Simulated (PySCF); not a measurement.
# r2SCAN/ccECP-cc-pVDZ (core potential) run of MgH2 (SMILES [H][Mg][H])

What is the vertical ionisation energy of MgH2 at r2SCAN/ccECP-cc-pVDZ (core potential)? The job is set up through a Python script.

The results are computed with PySCF 2.14.0.

6 further runs of the same task are left out: 6 set aside as unsound or not needed.

### Step 1. Starting point

MgH2 has 3 atoms, charge 0, and is taken as a singlet. SMILES: `[H][Mg][H]`. The shape comes from GFN2-xTB, which is rough for such elements, and wasn't checked as a minimum.

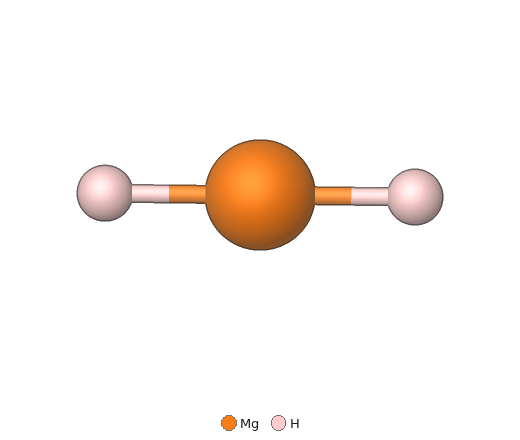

Viewed from a chosen angle; magnesium orange, hydrogen pink.

### Step 2. A single-point energy at r2SCAN/ccECP-cc-pVDZ (core potential)

input.py

```python
from pyscf import gto, dft

mol = gto.M(
    atom='''
Mg     0.001606     0.000907     0.001814
H     -0.033505    -0.041007     3.081614
H      0.031899     0.040100    -3.083428
''',
    charge=0,
    basis='ccecp-cc-pvdz',
    max_memory=1860,
    unit='bohr',
    ecp='ccecp',
    verbose=4,
)

mf = dft.RKS(mol)
mf.xc = 'r2scan'
mf.grids.level = 5
mf.conv_tol = 1e-10
mf.kernel()
if not mf.converged:
    mf = mf.newton().run(mf.mo_coeff, mf.mo_occ)

e_final = mf.e_tot
print('E = %.10f Eh' % e_final)
```

Started as:

```
OMP_NUM_THREADS=1 python input.py
```

Log:

```text
PySCF version 2.14.0

[INPUT] num. atoms = 3
[INPUT] num. electrons = 4
[INPUT] charge = 0
[INPUT] spin (= nelec alpha-beta = 2S) = 0
[INPUT] symmetry False subgroup None
[INPUT] Mole.unit = bohr
[INPUT] Symbol           X                Y                Z      unit          X                Y                Z       unit  Magmom
[INPUT]  1 Mg     0.000849858601   0.000479963730   0.000959927461 AA    0.001606000000   0.000907000000   0.001814000000 Bohr   0.0
[INPUT]  2 H     -0.017730082452  -0.021699969888   1.630719901652 AA   -0.033505000000  -0.041007000000   3.081614000000 Bohr   0.0
[INPUT]  3 H      0.016880223851   0.021220006158  -1.631679829113 AA    0.031899000000   0.040100000000  -3.083428000000 Bohr   0.0

nuclear repulsion = 1.45963606836174
number of shells = 11
number of NR pGTOs = 73
number of NR cGTOs = 23
basis = ccecp-cc-pvdz
ecp = ccecp

******** <class 'pyscf.dft.rks.RKS'> ********
method = RKS
initial guess = minao
damping factor = 0
level_shift factor = 0
DIIS = <class 'pyscf.scf.diis.CDIIS'>
diis_start_cycle = 1
diis_space = 8
diis_damp = 0
SCF conv_tol = 1e-10
SCF conv_tol_grad = None
SCF max_cycles = 50
direct_scf = True
direct_scf_tol = 1e-13
XC library pyscf.dft.libxc version 7.0.0
    S. Lehtola, C. Steigemann, M. J.T. Oliveira, and M. A.L. Marques.,  SoftwareX 7, 1–5 (2018)
XC functionals = r2scan
    J. W. Furness, A. D. Kaplan, J. Ning, J. P. Perdew, and J. Sun.,  J. Phys. Chem. Lett. 11, 8208-8215 (2020)
    J. W. Furness, A. D. Kaplan, J. Ning, J. P. Perdew, and J. Sun.,  J. Phys. Chem. Lett. 11, 9248-9248 (2020)
    J. W. Furness, A. D. Kaplan, J. Ning, J. P. Perdew, and J. Sun.,  J. Phys. Chem. Lett. 11, 8208-8215 (2020)
    J. W. Furness, A. D. Kaplan, J. Ning, J. P. Perdew, and J. Sun.,  J. Phys. Chem. Lett. 11, 9248-9248 (2020)
radial grids:
    Treutler-Ahlrichs [JCP 102, 346 (1995); DOI:10.1063/1.469408] (M4) radial grids

becke partition: Becke, JCP 88, 2547 (1988); DOI:10.1063/1.454033
pruning grids: <function nwchem_prune>
grids dens level: 5
symmetrized grids: False
atomic radii adjust function: <function treutler_atomic_radii_adjust>
small_rho_cutoff = 0
Set gradient conv threshold to 1e-05
Initial guess from minao.
tot grids = 88728
init E= -1.77203409601301
  HOMO = -0.29912198192766  LUMO = -0.0469524940666388  gap/eV = 6.86188
cycle= 1 E= -1.96619727252356  delta_E= -0.194  |g|= 0.172  |ddm|= 2.16
  HOMO = -0.199433565932803  LUMO = -0.0129739290253762  gap/eV = 5.07383
cycle= 2 E= -1.97752652322127  delta_E= -0.0113  |g|= 0.0817  |ddm|= 0.959
  HOMO = -0.233097400114493  LUMO = -0.0221332500924355  gap/eV = 5.74063
cycle= 3 E= -1.98166999685331  delta_E= -0.00414  |g|= 0.00297  |ddm|= 0.302
  HOMO = -0.232222714538994  LUMO = -0.021947150376664  gap/eV = 5.72189
cycle= 4 E= -1.98167504447919  delta_E= -5.05e-06  |g|= 9.62e-05  |ddm|= 0.0111
  HOMO = -0.232202685798913  LUMO = -0.0219346843500837  gap/eV = 5.72168
cycle= 5 E= -1.98167505181838  delta_E= -7.34e-09  |g|= 3.28e-05  |ddm|= 0.000585
  HOMO = -0.232206920255496  LUMO = -0.021938634716647  gap/eV = 5.72169
cycle= 6 E= -1.98167505248806  delta_E= -6.7e-10  |g|= 1e-05  |ddm|= 0.000151
  HOMO = -0.232208260864051  LUMO = -0.0219397642143127  gap/eV = 5.72170
cycle= 7 E= -1.98167505255659  delta_E= -6.85e-11  |g|= 2.96e-07  |ddm|= 3.59e-05
  HOMO = -0.232208403209749  LUMO = -0.0219398440602272  gap/eV = 5.72170
Extra cycle  E= -1.98167505255663  delta_E= -3.73e-14  |g|= 1.62e-07  |ddm|= 1.84e-06
converged SCF energy = -1.98167505255663
E = -1.9816750526 Eh
```

It took 2.3 s on 1 thread of Arm Neoverse V1, shared host; peak memory 0.19 GiB.

### Step 3. The doublet cation

input.py

```python
from pyscf import gto, dft

mol = gto.Mole()
mol.atom = '''
Mg   0.000850   0.000480   0.000960
H   -0.017730  -0.021700   1.630720
H    0.016880   0.021220  -1.631680
'''
mol.verbose = 3
mol.spin = 1
mol.charge = 1
mol.ecp = 'ccecp'
mol.max_memory = 1860
mol.basis = 'ccecp-cc-pvdz'
mol.build()

ks = dft.UKS(mol)
ks.xc = 'r2scan'
ks.conv_tol = 1e-10
ks.grids.level = 5
ks.kernel()
if not ks.converged:
    ks = ks.newton().run(ks.mo_coeff, ks.mo_occ)

energy = ks.e_tot
print('E = %.10f Eh' % energy)
```

Started as:

```
OMP_NUM_THREADS=1 python input.py
```

Log:

```text
converged SCF energy = -1.63114007136927  <S^2> = 0.79072003  2S+1 = 2.0403137
E = -1.6311400714 Eh
```

It took 3.9 s on 1 thread of Arm Neoverse V1, shared host; peak memory 0.2 GiB.

### Step 4. Summary of results

At r2SCAN/ccECP-cc-pVDZ (core potential):

```
                                          quantity        value
                        singlet MgH2: total energy  -1.98168 Eh
                       singlet MgH2: dipole moment       0.01 D
                         singlet MgH2: HOMO energy     -6.32 eV
                         singlet MgH2: LUMO energy     -0.60 eV
                       singlet MgH2: HOMO–LUMO gap      5.72 eV
                      doublet cation: total energy  -1.63114 Eh
doublet cation: HOMO energy (highest over α and β)    -14.38 eV
 doublet cation: LUMO energy (lowest over α and β)    -12.71 eV
                              doublet cation: ⟨S²⟩        0.791
vertical ionisation energy (to the doublet cation)     9.539 eV
```

What this shows: The vertical ionisation energy comes to 9.54 eV (220 kcal/mol). The negative HOMO energy of the first species, 6.32 eV, lies 3.22 eV below that difference. Mulliken charges (doublet cation) run from +0.13 on H2 to +0.75 on Mg1.
